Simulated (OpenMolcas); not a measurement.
# Multiconfigurational calculation, with input and output: Cu³⁺

- system: Cu³⁺, among 6 point charges of −2.2 e at 2.17 Å, octahedron (Oh), whose field is part of the energies.
- method: state-averaged CASSCF, active space 8 electrons in the shell 3d, basis ANO-RCC-VDZP, DKH2 scalar Hamiltonian, spin-orbit coupling by RASSI with atomic mean-field integrals (OpenMolcas)

## Key numbers

- outcome: converged
- energy of the lowest spin-free term: −1660.58118 hartree
- energy of the lowest spin-orbit level: −1660.58422 hartree
- largest spread among components of a term: 0.0 cm⁻¹
- hardware: 1 thread of Intel Xeon @ 2.90GHz (Ice Lake), 192 GiB of memory available, shared host
- wall time: 6.6 s

## Remarks

Without dynamic correlation the splittings between terms come out too large, often by 20 to 50 %. Limits: point charges lack covalency, field too small at true ligand charges.

## Input file
```
&GATEWAY
Coord
1

Cu 0.0 0.0 0.0
Basis=ANO-RCC-VDZP
Group=XYZ
NoMove
AngMom=0.0 0.0 0.0
AMFI
XField
3 Angstrom 0
2.170000 0.000000 0.000000 -2.200000
0.000000 2.170000 0.000000 -2.200000
0.000000 0.000000 2.170000 -2.200000
&SEWARD
&RASSCF
FileOrb=start.orb
Symmetry=1
Spin=3
nActEl=8 0 0
Inactive=3 6
Ras2=5 0
CIRoot=10 10 1
SDav=10
CIMx=300
Iter=120 100
PrWF=0.3
OrbListing=Nothing
MaxOrb=0
>>> COPY $Project.JobIph JOB001
&RASSCF
FileOrb=start.orb
Symmetry=1
Spin=1
nActEl=8 0 0
Inactive=3 6
Ras2=5 0
CIRoot=15 15 1
SDav=15
CIMx=300
Iter=120 100
PrWF=0.3
OrbListing=Nothing
MaxOrb=0
>>> COPY $Project.JobIph JOB002
&RASSI
NrOfJobIphs=2 10 15
1 2 3 4 5 6 7 8 9 10
1 2 3 4 5 6 7 8 9 10 11 12 13 14 15
IphNames
JOB001
JOB002
EJob
SpinOrbit
DIPRint=1.0
SOCoupling=1000.0
Subsets=2
Property=9
'ANGMOM' 1 'ANGMOM' 2 'ANGMOM' 3 'MLTPL  1' 1 'MLTPL  1' 2 'MLTPL  1' 3
'AMFI' 1 'AMFI' 2 'AMFI' 3
SOProperty=3
'ANGMOM' 1 'ANGMOM' 2 'ANGMOM' 3
```

The file start.orb holds starting orbitals from an earlier step. A driver script formed the levels outside the program, from RASSI's spin-orbit matrix and the active-space energies, averaged over the components of each term or state.

Launched with:
```bash
OMP_NUM_THREADS=1 MOLCAS_MEM=1689 MOLCAS_PROJECT=a pymolcas a.inp > a.log  # once for each step of the input, in one work folder
```

## The program's output (extracts)
```
--- SEWARD ---
Basis set label: CU.ANO-RCC...5S4P2D1F.

      Electronic valence basis set:
      ------------------
      Associated Effective Charge  29.000000 au
      Associated Actual Charge     29.000000 au
      Nuclear Model: Point charge

      Shell  nPrim  nBasis  Cartesian Spherical Contaminant
         s      21       5        X
         p      15       4        X
         d      10       2                 X
         f       6       1                 X
                  Relativistic Douglas-Kroll-Hess integrals:
                    - DKH order of Hamiltonian: 2
                    - DKH order of Properties : 0
                  Atomic mean-field integrals
--- RASSCF ---
Wave function specifications:
      -----------------------------

      Number of closed shell electrons          18
      Number of electrons in active shells       8
      Max number of holes in RAS1 space          0
      Max nr of electrons in RAS3 space          0
      Number of inactive orbitals                9
      Number of active orbitals                  5
      Number of secondary orbitals              20
      Spin quantum number                      1.0
      State symmetry                             1
Orbital specifications:
      -----------------------

      Symmetry species                           1   2
                                                ag  au
      Frozen orbitals                            0   0
      Inactive orbitals                          3   6
      Active orbitals                            5   0
      RAS1 orbitals                              0   0
      RAS2 orbitals                              5   0
      RAS3 orbitals                              0   0
      Secondary orbitals                         7  13
      Deleted orbitals                           0   0
      Number of basis functions                 15  19
      Number of CSFs                            10
      Number of root(s) required                10
      Iter CI   SX   CI       RASSCF       Energy    max ROT     max BLB   max BLB  Level Ln srch  Step   QN
          iter iter root      energy       change     param      element    value   shift minimum  type update
 Nr of preliminary CI iterations:   1
      Total energies have been shifted. Add                -1000.00 au
        1   1    5    0  -660.12543493    0.00E+00  -1.50E-01*   6  13 1  7.71E-01*  0.00   0.00    SX    NO
        2   1    6    0  -660.43111449   -3.06E-01*  7.96E-02    6  12 2  4.85E-01*  0.05   0.00    SX    NO
        3   1    5    0  -660.48161916   -5.05E-02* -6.31E-02    5  11 2 -2.77E-01*  0.00   0.00    SX    NO
        4   1    5    0  -660.50605162   -2.44E-02*  4.99E-02    6  12 2  2.24E-01*  0.00   0.00    SX    NO
        5   1    5    0  -660.51652552   -1.05E-02*  2.04E-02    6  12 2 -1.79E-01*  0.00   0.55    LS   YES
        6   1    5    0  -660.53930512   -2.28E-02* -2.45E-03    6  13 1  1.62E-02*  0.00   1.10    QN   YES
        7   1    4    0  -660.53951184   -2.07E-04*  6.82E-05    4  10 2  1.02E-03*  0.00   0.97    QN   YES
        8   1    3    0  -660.53951221   -3.67E-07* -1.03E-05    5  11 2  8.06E-05   0.00   1.05    QN   YES
        9   1    3    0  -660.53951221   -3.26E-09  -1.95E-06    8  15 1  7.93E-06   0.00   1.09    QN   YES
      Convergence after  9 iterations
       10   1    3    0  -660.53951221   -3.84E-11  -1.95E-06    6  13 1  5.91E-07   0.00   1.09    QN   YES
      Natural orbitals and occupation numbers for root  1
      sym 1:   2.000000   2.000000   1.000000   2.000000   1.000000
      Natural orbitals and occupation numbers for root  2
      sym 1:   1.928389   2.000000   1.928389   1.071611   1.071611
      Natural orbitals and occupation numbers for root  3
      sym 1:   1.001731   1.998269   1.001731   2.000000   1.998269
::    RASSCF root number  1 Total energy:  -1660.58117654
::    RASSCF root number  2 Total energy:  -1660.57154894
::    RASSCF root number  3 Total energy:  -1660.57154894
::    RASSCF root number  4 Total energy:  -1660.57154894
::    RASSCF root number  5 Total energy:  -1660.56392469
::    RASSCF root number  6 Total energy:  -1660.56392469
::    RASSCF root number  7 Total energy:  -1660.56392469
::    RASSCF root number  8 Total energy:  -1660.46917491
::    RASSCF root number  9 Total energy:  -1660.46917491
::    RASSCF root number 10 Total energy:  -1660.46917491
--- RASSCF ---
Wave function specifications:
      -----------------------------

      Number of closed shell electrons          18
      Number of electrons in active shells       8
      Max number of holes in RAS1 space          0
      Max nr of electrons in RAS3 space          0
      Number of inactive orbitals                9
      Number of active orbitals                  5
      Number of secondary orbitals              20
      Spin quantum number                      0.0
      State symmetry                             1
Orbital specifications:
      -----------------------

      Symmetry species                           1   2
                                                ag  au
      Frozen orbitals                            0   0
      Inactive orbitals                          3   6
      Active orbitals                            5   0
      RAS1 orbitals                              0   0
      RAS2 orbitals                              5   0
      RAS3 orbitals                              0   0
      Secondary orbitals                         7  13
      Deleted orbitals                           0   0
      Number of basis functions                 15  19
      Number of CSFs                            15
      Number of root(s) required                15
      Iter CI   SX   CI       RASSCF       Energy    max ROT     max BLB   max BLB  Level Ln srch  Step   QN
          iter iter root      energy       change     param      element    value   shift minimum  type update
 Nr of preliminary CI iterations:   1
      Total energies have been shifted. Add                -1000.00 au
        1   1    3    0  -660.44278849    0.00E+00  -3.18E-03    6  13 1 -1.25E-02*  0.00   0.00    SX    NO
        2   1    5    0  -660.44286642   -7.79E-05* -1.95E-03    6  10 2 -1.10E-02*  0.00   0.00    SX    NO
        3   1    5    0  -660.44288576   -1.93E-05*  1.76E-03    6  10 2  7.73E-03*  0.00   0.00    SX    NO
        4   1    4    0  -660.44289863   -1.29E-05* -1.47E-03    6  10 2 -6.77E-03*  0.00   0.00    SX    NO
        5   1    4    0  -660.44290791   -9.28E-06* -6.70E-04    6  10 2  5.69E-03*  0.00   0.54    LS   YES
        6   1    3    0  -660.44293110   -2.32E-05*  3.46E-06    6  13 1 -2.12E-05   0.00   1.00    QN   YES
        7   1    2    0  -660.44293110   -3.96E-10   2.18E-07    6  10 2 -2.39E-06   0.00   1.05    QN   YES
      Convergence after  7 iterations
        8   1    2    0  -660.44293110   -6.82E-13   2.18E-07    6  10 2 -2.51E-07   0.00   1.05    QN   YES
      Natural orbitals and occupation numbers for root  1
      sym 1:   1.659724   1.828347   1.270248   1.971432   1.270248
      Natural orbitals and occupation numbers for root  2
      sym 1:   1.668237   1.811321   1.270248   1.979945   1.270248
      Natural orbitals and occupation numbers for root  3
      sym 1:   1.889839   1.538315   1.735664   1.402106   1.434076
::    RASSCF root number  1 Total energy:  -1660.49115228
::    RASSCF root number  2 Total energy:  -1660.49115228
::    RASSCF root number  3 Total energy:  -1660.48508638
::    RASSCF root number  4 Total energy:  -1660.48508638
::    RASSCF root number  5 Total energy:  -1660.48508638
::    RASSCF root number  6 Total energy:  -1660.44365978
::    RASSCF root number  7 Total energy:  -1660.44175948
::    RASSCF root number  8 Total energy:  -1660.44175948
::    RASSCF root number  9 Total energy:  -1660.44175948
::    RASSCF root number 10 Total energy:  -1660.43905976
::    RASSCF root number 11 Total energy:  -1660.43905976
::    RASSCF root number 12 Total energy:  -1660.43652553
::    RASSCF root number 13 Total energy:  -1660.43652553
::    RASSCF root number 14 Total energy:  -1660.43652553
::    RASSCF root number 15 Total energy:  -1660.24976845
--- RASSI ---
SPIN-FREE ENERGIES:
  (Shifted by EMIN (a.u.) =      -1660.5811765445)

 SF State       Relative EMIN(au)   Rel lowest level(eV)    D:o, cm**(-1)      L_eff

     1             0.0000000000        0.0000000000              0.0000         3.0
     2             0.0096276080        0.2619805595           2113.0157         3.0
     3             0.0096276080        0.2619805595           2113.0157         3.0
     4             0.0096276080        0.2619805595           2113.0157         3.0
     5             0.0172518532        0.4694468403           3786.3441         3.0
     6             0.0172518532        0.4694468403           3786.3441         3.0
     7             0.0172518532        0.4694468403           3786.3441         3.0
    11             0.0900242694        2.4496851650          19758.0433         2.1
    12             0.0900242694        2.4496851650          19758.0433         2.1
    13             0.0960901690        2.6147467038          21089.3544         2.0
    14             0.0960901690        2.6147467038          21089.3544         2.0
    15             0.0960901690        2.6147467038          21089.3544         2.0
    10             0.1120016391        3.0477198616          24581.5185         1.0
     8             0.1120016391        3.0477198616          24581.5185         1.0
     9             0.1120016391        3.0477198616          24581.5185         1.0
    16             0.1375167657        3.7420218268          30181.4415         4.0
    17             0.1394170669        3.7937316567          30598.5094         4.0
    18             0.1394170669        3.7937316567          30598.5094         4.0
    19             0.1394170669        3.7937316567          30598.5094         4.0
    20             0.1421167838        3.8671946962          31191.0287         4.0
    21             0.1421167838        3.8671946962          31191.0287         4.0
    22             0.1446510123        3.9361545660          31747.2276         4.0
    23             0.1446510123        3.9361545660          31747.2276         4.0
    24             0.1446510123        3.9361545660          31747.2276         4.0
    25             0.3314080972        9.0180737377          72735.6700         0.0
     Dipole printing threshold changed to   1.00000000E+00
Eigenvalues of complex Hamiltonian:
   -----------------------------------
  (Shifted by EMIN (a.u.) =      -1660.5811765445)

 SO State       Relative EMIN(au)   Rel lowest level(eV)    D:o, cm**(-1)     J-value

     1            -0.0030389838        0.0000000000              0.0000         3.1
     2            -0.0030389838        0.0000000000              0.0000         3.0
     3            -0.0030389838        0.0000000000              0.0000         3.0
     4             0.0049814292        0.2182465562           1760.2772         3.5
     5             0.0049814292        0.2182465562           1760.2772         2.8
     6             0.0061819409        0.2509141430           2023.7590         3.5
     7             0.0061819409        0.2509141430           2023.7590         3.5
     8             0.0061819409        0.2509141430           2023.7590         1.9
     9             0.0106586680        0.3727320932           3006.2871         3.2
    10             0.0116446178        0.3995611540           3222.6780         2.3
    11             0.0116446178        0.3995611540           3222.6780         2.3
    12             0.0116446178        0.3995611540           3222.6780         2.3
    13             0.0117676497        0.4029090222           3249.6804         2.4
    14             0.0162634281        0.5252453849           4236.3897         2.4
    15             0.0162634281        0.5252453849           4236.3897         2.5
    16             0.0162634281        0.5252453849           4236.3897         2.6
    17             0.0218898066        0.6783469450           5471.2371         1.7
    18             0.0218898066        0.6783469450           5471.2371         2.0
    19             0.0218898066        0.6783469450           5471.2371         2.0
    20             0.0232130486        0.7143541937           5761.6551         1.5
    21             0.0232130486        0.7143541937           5761.6551         1.8
    22             0.0890210066        2.5050799572          20204.8325         1.2
    23             0.0890210066        2.5050799572          20204.8325         2.0
    24             0.0940811600        2.6427737445          21315.4078         1.3
    25             0.0940811600        2.6427737445          21315.4078         1.7
    26             0.0940811600        2.6427737445          21315.4078         1.7
    27             0.1115163399        3.1172091589          25141.9874         2.0
    28             0.1115163399        3.1172091589          25141.9874         1.0
    29             0.1123940926        3.1410940276          25334.6319         1.8
    30             0.1123940926        3.1410940276          25334.6319         1.0
    31             0.1123940926        3.1410940276          25334.6319         1.8
    32             0.1141546581        3.1890014564          25721.0314         0.6
    33             0.1141546581        3.1890014564          25721.0314         1.0
    34             0.1141546581        3.1890014564          25721.0314         0.6
    35             0.1157896246        3.2334911604          26079.8650         0.0
    36             0.1376654051        3.8287614739          30881.0439         3.2
    37             0.1395580984        3.8802642801          31296.4420         3.8
    38             0.1395580984        3.8802642801          31296.4420         3.7
    39             0.1395580984        3.8802642801          31296.4420         1.7
    40             0.1422903291        3.9546120657          31896.0974         3.4
    41             0.1422903291        3.9546120657          31896.0974         2.8
Weights of the five most important spin-orbit-free states for each spin-orbit state.

 SO State  Total energy (au)           Spin-free states, spin, and weights
 -------------------------------------------------------------------------------------------------------
    1        -0.003039       1 1.0  0.8105    2 1.0  0.0742    3 1.0  0.0661    4 1.0  0.0420    7 1.0  0.0030
    2        -0.003039       1 1.0  0.8105    4 1.0  0.0807    2 1.0  0.0548    3 1.0  0.0468    6 1.0  0.0030
    3        -0.003039       1 1.0  0.8105    3 1.0  0.0694    4 1.0  0.0596    2 1.0  0.0532    5 1.0  0.0028
    4         0.004981       4 1.0  0.5045    2 1.0  0.1679    3 1.0  0.1481    7 1.0  0.0700    6 1.0  0.0589
    5         0.004981       3 1.0  0.3989    2 1.0  0.3791    5 1.0  0.0696    6 1.0  0.0598    7 1.0  0.0487
    6         0.006182       4 1.0  0.3741    3 1.0  0.2199    2 1.0  0.1749    5 1.0  0.0795    6 1.0  0.0793
    7         0.006182       4 1.0  0.3812    2 1.0  0.2225    3 1.0  0.1651    6 1.0  0.0915    5 1.0  0.0800
    8         0.006182       3 1.0  0.3838    2 1.0  0.3714    7 1.0  0.1001    5 1.0  0.0707    6 1.0  0.0595
    9         0.010659       5 1.0  0.3329    6 1.0  0.3329    7 1.0  0.3329   16 0.0  0.0011    8 1.0  0.0000
   10         0.011645       4 1.0  0.3240    3 1.0  0.3100    1 1.0  0.1791    7 1.0  0.0542    5 1.0  0.0511
   11         0.011645       2 1.0  0.3143    4 1.0  0.2884    1 1.0  0.1791    3 1.0  0.0757    5 1.0  0.0674
   12         0.011645       2 1.0  0.3197    3 1.0  0.2927    1 1.0  0.1791    7 1.0  0.0719    4 1.0  0.0660
```

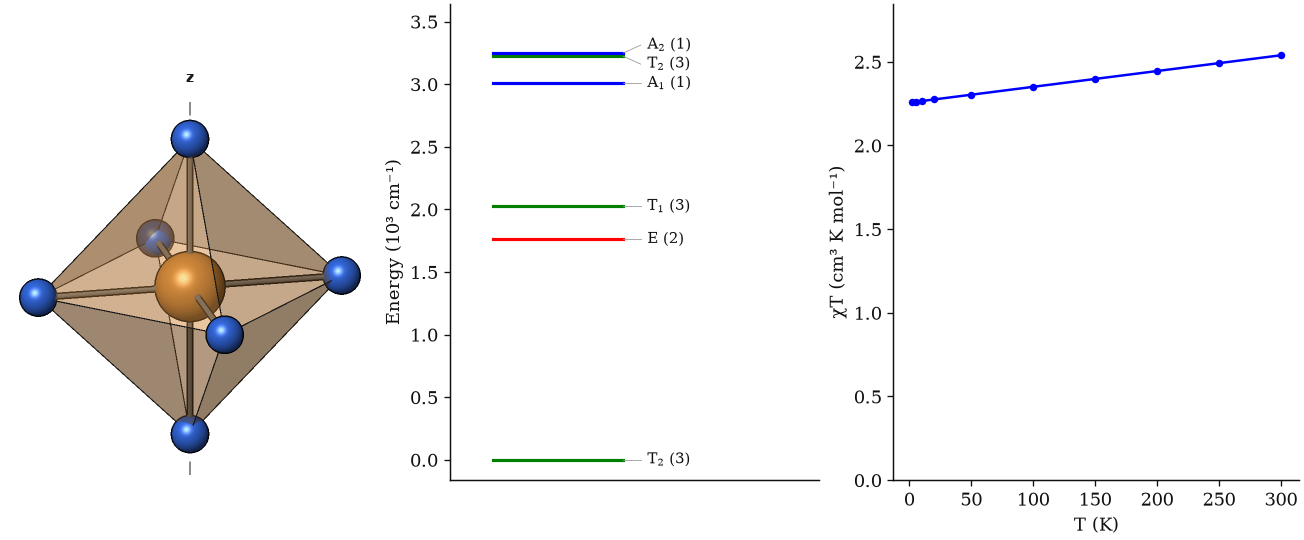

Figure 1. Cu³⁺ (3d⁸) among 6 point charges of −2.2 e at 2.17 Å, arranged as: octahedron (Oh), with its levels and susceptibility. Labels give the representation in O, Td, D4 or D3 as the site allows (double group for half-integer spin) where it could be assigned and, in brackets, the degeneracy; spin-free states, where drawn, share the zero of the spin-orbit levels. Powder susceptibility by Van Vleck's formula. The ground level is T₂, 3-fold degenerate, 100 % from states of spin multiplicity 3. The next level lies at 1,760 cm⁻¹ (E). χT is 2.26 cm³ K mol⁻¹ at 2 K and 2.54 at 300 K, an effective moment of 4.51 μB.
